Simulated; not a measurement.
# NaP (P2_12_12_1): the host for defect calculations, part 3 of 3

Aim: the runs on the perfect crystal NaP (P2_12_12_1) that a defect calculation needs first.

Plane-wave PAW DFT, PBEsol; relaxation of the host's cell and atoms (the session's first sound run).

So far. Step 3 (Dielectric tensors of the host): The principal values of the electronic dielectric tensor are 7.20, 7.25 and 10.88. The principal values of the static dielectric tensor are 12.17, 16.23 and 16.62.

## (5) Defect free supercell relaxed from displaced atoms

This step: plane-wave PAW DFT, PBEsol; relaxation of the defect-free supercell from random displacements, a test of the host's stability.

File pristine.rattled/input.yaml:

```yaml
crystal:
  lattice:
    - [5.6043310347, 5.9899285345, 0.0]
    - [-5.6043310347, 5.9899285345, 0.0]
    - [0.0, 0.0, 10.0575779487]
  atoms:
    - { symbol: Na, position: [0.0882873087, 0.2438940496, 0.7170651477] }
    - { symbol: Na, position: [0.5882873087, 0.7438940496, 0.7170651477] }
    - { symbol: Na, position: [0.2561059504, 0.9117126913, 0.2829348523] }
    - { symbol: Na, position: [0.7561059504, 0.4117126913, 0.2829348523] }
    - { symbol: Na, position: [0.4938940496, 0.3382873087, 0.7829348523] }
    - { symbol: Na, position: [0.9938940496, 0.8382873087, 0.7829348523] }
    - { symbol: Na, position: [0.1617126913, 0.5061059504, 0.2170651477] }
    - { symbol: Na, position: [0.6617126913, 0.0061059504, 0.2170651477] }
    - { symbol: Na, position: [0.3648260005, 0.2496936684, 0.4183399468] }
    - { symbol: Na, position: [0.8648260005, 0.7496936684, 0.4183399468] }
    - { symbol: Na, position: [0.2503063316, 0.6351739995, 0.5816600532] }
    - { symbol: Na, position: [0.7503063316, 0.1351739995, 0.5816600532] }
    - { symbol: Na, position: [0.4996936684, 0.6148260005, 0.0816600532] }
    - { symbol: Na, position: [0.9996936684, 0.1148260005, 0.0816600532] }
    - { symbol: Na, position: [0.3851739995, 0.0003063316, 0.9183399468] }
    - { symbol: Na, position: [0.8851739995, 0.5003063316, 0.9183399468] }
    - { symbol: P, position: [0.028177138, 0.4151069912, 0.4659245695] }
    - { symbol: P, position: [0.528177138, 0.9151069912, 0.4659245695] }
    - { symbol: P, position: [0.0848930088, 0.971822862, 0.5340754305] }
    - { symbol: P, position: [0.5848930088, 0.471822862, 0.5340754305] }
    - { symbol: P, position: [0.1651069912, 0.778177138, 0.0340754305] }
    - { symbol: P, position: [0.6651069912, 0.278177138, 0.0340754305] }
    - { symbol: P, position: [0.221822862, 0.3348930088, 0.9659245695] }
    - { symbol: P, position: [0.721822862, 0.8348930088, 0.9659245695] }
    - { symbol: P, position: [0.3343189706, 0.987428611, 0.616961885] }
    - { symbol: P, position: [0.8343189706, 0.487428611, 0.616961885] }
    - { symbol: P, position: [0.012571389, 0.1656810294, 0.383038115] }
    - { symbol: P, position: [0.512571389, 0.6656810294, 0.383038115] }
    - { symbol: P, position: [0.237428611, 0.5843189706, 0.883038115] }
    - { symbol: P, position: [0.737428611, 0.0843189706, 0.883038115] }
    - { symbol: P, position: [0.4156810294, 0.262571389, 0.116961885] }
    - { symbol: P, position: [0.9156810294, 0.762571389, 0.116961885] }
basis:
  ecutwfc: 420
  xc_grid: 2
hamiltonian:
  xc: pbesol
kpoints:
  mp_grid: { grid: [1, 1, 1] }
scf:
  occupations: { method: fermi_dirac, width: 0.01 }
  max_iter: 80
output:
  forces: true
relax:
  f_tol: 0.01
  max_steps: 120
  random_displacement: { amplitude: 0.08, seed: 4106 }
```

Run with:

```bash
$ dft run input.yaml --threads 8 --pin off --max-ram 14131MiB --backend cpu --events-out ev --progress --plain --runs-dir out
```

Numbers of over 12 decimals in the logs are rounded to 6 here.

The log of the run:

```text
[...]
Crystal: 32 atoms, lattice volume = 675.257 Å³
Basis set: ecut = 420 eV, 13227 PW (Γ), exchange–correlation on 120×120×144 points (8 copies of the dense FFT grid, shifted against one another)
Bands: 144, of which v1, the nominal top of the filled ones, is band 112 counted from 1 (111 counted from 0)
Symmetry: 1 space group operations
k-points: 1
[...]
SCF iter   1: F=—  HF=-35464.789820 eV  |F-HF|=—  |Δ(HF+E_count)|=         —  Δρ=4.01e-3  dr2=1.34e-1  ethr=1.77e-3  ⟨swp⟩=8.0  Hψ=685  notcnv=0  defer=2
[...]
SCF iter   7: F=-35464.745815 eV  HF=-35464.745815 eV  |F-HF|=2.21e-7  |Δ(HF+E_count)|=   1.41e-6  Δρ=7.45e-6  dr2=7.65e-7  ethr=1.12e-9  ⟨swp⟩=4.0  Hψ=477  notcnv=0
SCF 1 converged in 7 iterations: F = -35464.745815 eV  dr2 = 7.65e-7
[...]
relax step   1: F+E_penalty+E_count = -35464.74581478 eV  Δ(F+E_penalty+E_count) = +0.000e0 eV  max|allowed force component| = 1.098e0 eV/Å  Δτ_max = 0.0000 Å  (7 SCF iters, dr2 threshold 2.50e-6 eV, accepted)
[...]
relax step   2: F+E_penalty+E_count = -35465.21103564 eV  Δ(F+E_penalty+E_count) = -4.652e-1 eV  max|allowed force component| = 4.922e-1 eV/Å  Δτ_max = 0.1195 Å  (5 SCF iters, dr2 threshold 7.53e-5 eV, accepted)
relax step   3: F+E_penalty+E_count = -35465.44113388 eV  Δ(F+E_penalty+E_count) = -2.301e-1 eV  max|allowed force component| = 1.361e-1 eV/Å  Δτ_max = 0.1942 Å  (7 SCF iters, dr2 threshold 1.51e-5 eV, accepted)
relax step   4: F+E_penalty+E_count = -35465.46460394 eV  Δ(F+E_penalty+E_count) = -2.347e-2 eV  max|allowed force component| = 3.673e-2 eV/Å  Δτ_max = 0.0578 Å  (6 SCF iters, dr2 threshold 1.41e-6 eV, accepted)
relax step   5: F+E_penalty+E_count = -35465.47100430 eV  Δ(F+E_penalty+E_count) = -6.400e-3 eV  max|allowed force component| = 1.579e-2 eV/Å  Δτ_max = 0.0381 Å  (7 SCF iters, accepted)
relax step   6: F+E_penalty+E_count = -35465.47365963 eV  Δ(F+E_penalty+E_count) = -2.655e-3 eV  max|allowed force component| = 6.987e-3 eV/Å  Δτ_max = 0.0342 Å  (6 SCF iters, accepted)
SCF iter   1: F=—  HF=-35465.473895 eV  |F-HF|=—  |Δ(HF+E_count)|=         —  Δρ=4.99e-4  dr2=1.17e-3  ethr=5.62e-6  ⟨swp⟩=4.0  Hψ=246  notcnv=0  defer=25
[...]
SCF iter   6: F=-35465.473881 eV  HF=-35465.473881 eV  |F-HF|=4.55e-9  |Δ(HF+E_count)|=   1.51e-8  Δρ=8.59e-7  dr2=1.24e-8  ethr=4.46e-11  ⟨swp⟩=5.0  Hψ=403  notcnv=0
SCF 7 converged in 6 iterations: F = -35465.473881 eV  dr2 = 1.24e-8
relax step   7: F+E_penalty+E_count = -35465.47388097 eV  Δ(F+E_penalty+E_count) = -2.213e-4 eV  max|allowed force component| = 4.243e-3 eV/Å  Δτ_max = 0.0134 Å  (6 SCF iters, accepted)
SCF converged after 6 iterations
Free energy (F): -35465.473881 eV
[...]
Internal energy: -35465.473881 eV  (E = F + TS)
E sigma→0 (E₀):  -35465.473881 eV
Fermi energy:    5.398522 eV
[...]
--- Forces (eV/Å), atoms counted from 1 ---
  atom   1  Na    -0.00203691     0.00134265    -0.00034219
  atom   2  Na    -0.00123098     0.00046313    -0.00007696
  atom   3  Na    -0.00129395    -0.00124827    -0.00105052
  atom   4  Na    -0.00134209    -0.00062892    -0.00028060
  atom   5  Na     0.00104987     0.00107048    -0.00017367
  atom   6  Na     0.00221874     0.00057845     0.00027381
  atom   7  Na     0.00062846    -0.00077686    -0.00033592
  atom   8  Na     0.00222723    -0.00112652    -0.00063063
  atom   9  Na    -0.00034675    -0.00031275     0.00117539
  atom  10  Na     0.00017574     0.00022546     0.00018709
  atom  11  Na     0.00012497    -0.00033482    -0.00031923
  atom  12  Na    -0.00026797     0.00020580    -0.00078269
  atom  13  Na    -0.00016671     0.00028007    -0.00089153
  atom  14  Na     0.00017804    -0.00009602    -0.00064538
  atom  15  Na     0.00015050    -0.00015275     0.00096472
  atom  16  Na     0.00025003     0.00027060     0.00081584
  atom  17  P      0.00239491    -0.00154291     0.00075233
  atom  18  P      0.00140215    -0.00312733     0.00090179
  atom  19  P      0.00176032     0.00257794    -0.00116420
  atom  20  P      0.00143116     0.00118250     0.00002520
  atom  21  P     -0.00137777    -0.00424276    -0.00123964
  atom  22  P     -0.00165952     0.00019765     0.00007845
  atom  23  P     -0.00266147     0.00243966     0.00172828
  atom  24  P     -0.00059646     0.00323369     0.00003584
  atom  25  P     -0.00174116     0.00016630     0.00103059
  atom  26  P     -0.00101866    -0.00133142    -0.00020021
  atom  27  P     -0.00238045     0.00003822     0.00036446
  atom  28  P     -0.00040758     0.00129006    -0.00064140
  atom  29  P      0.00149421     0.00031566    -0.00082530
  atom  30  P      0.00018777    -0.00162699     0.00000337
  atom  31  P      0.00177296     0.00037040    -0.00074203
  atom  32  P      0.00108141     0.00030243     0.00200170
  max |Σ_I F_I| component: 3.23e-6 eV/Å
--- Relaxed structure (7 steps of the walk, 7 accepted, 0 SCFs on fresh bases) ---
  F+E_penalty+E_count = -35465.47388097 eV   max|allowed force component| = 4.243e-3 eV/Å
  atoms:
    - { symbol: Na, position: [0.082055, 0.246764, 0.714263] }
    - { symbol: Na, position: [0.582060, 0.746838, 0.714255] }
    - { symbol: Na, position: [0.255763, 0.920536, 0.285151] }
    - { symbol: Na, position: [0.755741, 0.420482, 0.285126] }
    - { symbol: Na, position: [0.495809, 0.333035, 0.785109] }
    - { symbol: Na, position: [0.995790, 0.833083, 0.785131] }
    - { symbol: Na, position: [0.169524, 0.506737, 0.214256] }
    - { symbol: Na, position: [0.669522, 0.006775, 0.214285] }
    - { symbol: Na, position: [0.369837, 0.262907, 0.413978] }
    - { symbol: Na, position: [0.869774, 0.762875, 0.413990] }
    - { symbol: Na, position: [0.239673, 0.632792, 0.585385] }
    - { symbol: Na, position: [0.739691, 0.132761, 0.585389] }
    - { symbol: Na, position: [0.511879, 0.620751, 0.085401] }
    - { symbol: Na, position: [1.011882, 0.120801, 0.085388] }
    - { symbol: Na, position: [0.381770, -0.009320, 0.913966] }
    - { symbol: Na, position: [0.881732, 0.490666, 0.913978] }
    - { symbol: P, position: [0.028907, 0.405347, 0.453328] }
    - { symbol: P, position: [0.528907, 0.905362, 0.453330] }
    - { symbol: P, position: [0.097200, 0.973653, 0.546037] }
    - { symbol: P, position: [0.597251, 0.473689, 0.546046] }
    - { symbol: P, position: [0.154376, 0.779920, 0.046046] }
    - { symbol: P, position: [0.654312, 0.279852, 0.046030] }
    - { symbol: P, position: [0.222655, 0.348193, 0.953319] }
    - { symbol: P, position: [0.722638, 0.848193, 0.953347] }
    - { symbol: P, position: [0.352588, 1.004879, 0.608840] }
    - { symbol: P, position: [0.852637, 0.504914, 0.608857] }
    - { symbol: P, position: [-0.002309, 0.149958, 0.390512] }
    - { symbol: P, position: [0.497664, 0.649974, 0.390530] }
    - { symbol: P, position: [0.253884, 0.603589, 0.890530] }
    - { symbol: P, position: [0.753896, 0.103563, 0.890515] }
    - { symbol: P, position: [0.398931, 0.248647, 0.108856] }
    - { symbol: P, position: [0.898985, 0.748674, 0.108837] }
```

Elapsed: 5.6 s, on 8 threads of Arm Neoverse V2, shared host; peak memory 0.66 GiB; 36 s of CPU time.

The steps of the relaxation:

| step | energy less that of the first step (eV) | largest force component (eV/Å) |
| --- | --- | --- |
| 1 | 0.0000 | 1.0978 |
| 2 | -0.4652 | 0.4922 |
| 3 | -0.6953 | 0.1361 |
| 4 | -0.7188 | 0.0367 |
| 5 | -0.7252 | 0.0158 |
| 6 | -0.7278 | 0.0070 |
| 7 | -0.7281 | 0.0042 |

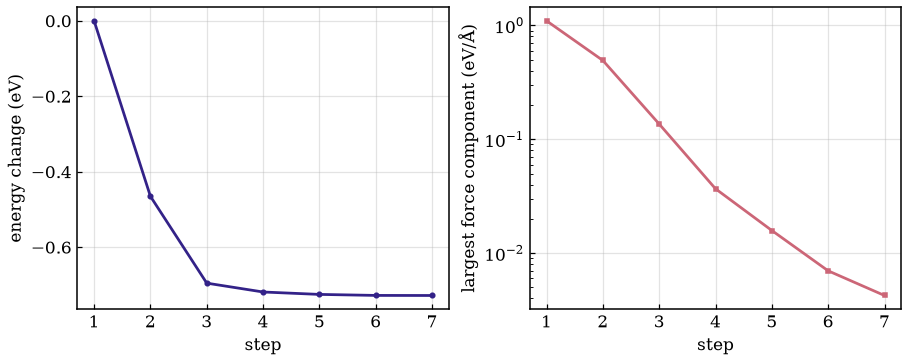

Energy and largest force along the relaxation.

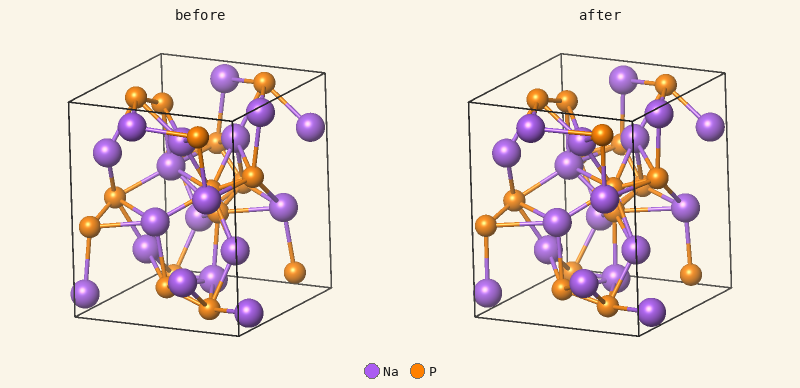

Before and after, at one scale.

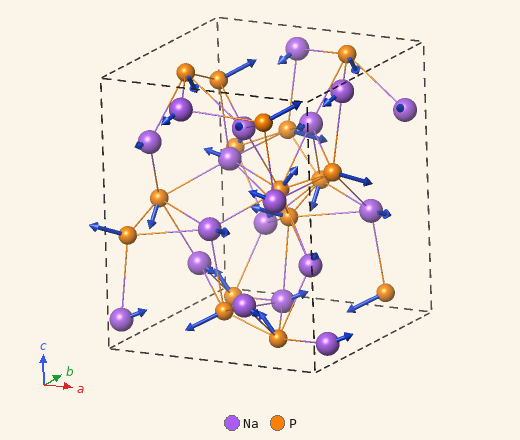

Displacements in the relaxation from the typed sites, exaggerated, the mean shift taken out; the longest in the cell stands for 0.21 Å. Some periodic images of atoms are drawn too.

The atoms that moved most (Å, from the sites as typed, ahead of the random displacement, the mean shift of all atoms taken out):

| atom | dx | dy | dz | length |
| --- | --- | --- | --- | --- |
| P26 | 0.010 | 0.199 | -0.078 | 0.214 |
| P31 | -0.010 | -0.199 | -0.078 | 0.214 |
| P28 | 0.010 | -0.199 | 0.078 | 0.214 |
| P29 | -0.010 | 0.199 | 0.078 | 0.214 |
| P25 | 0.010 | 0.199 | -0.079 | 0.214 |
| P32 | -0.010 | -0.199 | -0.079 | 0.214 |
| P27 | 0.010 | -0.199 | 0.078 | 0.214 |
| P30 | -0.010 | 0.199 | 0.078 | 0.214 |

The relaxed structure:

```
Na P
1.0
     5.60433    5.98993    0.00000
    -5.60433    5.98993    0.00000
     0.00000    0.00000   10.05758
Na P
16 16
Cartesian
  -0.9231 1.9696 7.1838
  -0.9235 7.9600 7.1837
  -3.7256 7.0459 2.8679
  1.8789 7.0455 2.8677
  0.9122 4.9647 7.8963
  0.9119 10.9548 7.8965
  -1.8899 4.0508 2.1549
  3.7142 4.0510 2.1552
  0.5993 3.7901 4.1636
  0.5991 9.7795 4.1637
  -2.2032 5.2260 5.8876
  3.4014 5.2259 5.8876
  -0.6102 6.7844 0.8589
  4.9939 6.7847 0.8588
  2.1918 2.2309 9.1923
  2.1917 8.2206 9.1924
  -2.1097 2.6011 4.5594
  -2.1098 8.5912 4.5594
  -4.9119 6.4143 5.4918
  0.6925 6.4148 5.4919
  -3.5058 5.5964 0.4631
  2.0986 5.5956 0.4630
  -0.7036 3.4193 9.5881
  -0.7036 9.4092 9.5884
  -3.6557 8.1311 6.1235
  1.9488 8.1316 6.1236
  -0.8534 0.8844 3.9276
  -0.8536 6.8743 3.9278
  -1.9599 5.1362 8.9566
  3.6447 5.1361 8.9564
  0.8422 3.8789 1.0948
  0.8424 9.8694 1.0946
```

The relaxation ends 23 meV an atom lower than the displaced start, with a largest force component of 0.0042 eV/Å.

## (6) Outcome

```yaml
primitive_cell_vectors_lengths: 5.604, 5.990, 10.058 Å
electronic_dielectric_constant: (10.88, 7.25, 7.20) along x, y and z
static_dielectric_constant: (16.23, 16.62, 12.17) along x, y and z
gap_on_the_k_mesh_of_the_response_run_pbesol: 0.88 eV
symmetric_supercell_less_the_displaced_and_relaxed_one: 0.328 eV
```

In words: Step 5: The energy fell by 0.728 eV from the randomly displaced start; against the sites as typed, P26 ends farthest off, by 0.21 Å, once the mean shift is taken out. The displaced cell ends lower than the symmetric single point but keeps its space group (within 0.06 Å): the coarse k-points move the atoms along free coordinates. At these k-points the unrelaxed cell is no safe reference for defect energies. The k-mesh can miss the band edges, so this gap is an upper bound at this level. All at zero temperature.

[Logs are printed without paths, hosts, clocks, repeated set-up lines and the standing remarks that a program may print on its own settings, such as how far it seeks lower states.]

[Hosts, paths, dates, database ids (printed as entryN), source tags and the programs' standing remarks are cut or masked in the printed files.]

[Runs of the host that timed out are not shown.]

[For some hosts the program warned that the k-mesh of the response run may be too coarse for force constants and the static dielectric constant; such warnings are not always shown.]

[The program warned that the k-mesh of a response run behind this text may be too coarse: force constants, and the static dielectric constant and all else formed from them, are not shown converged.]
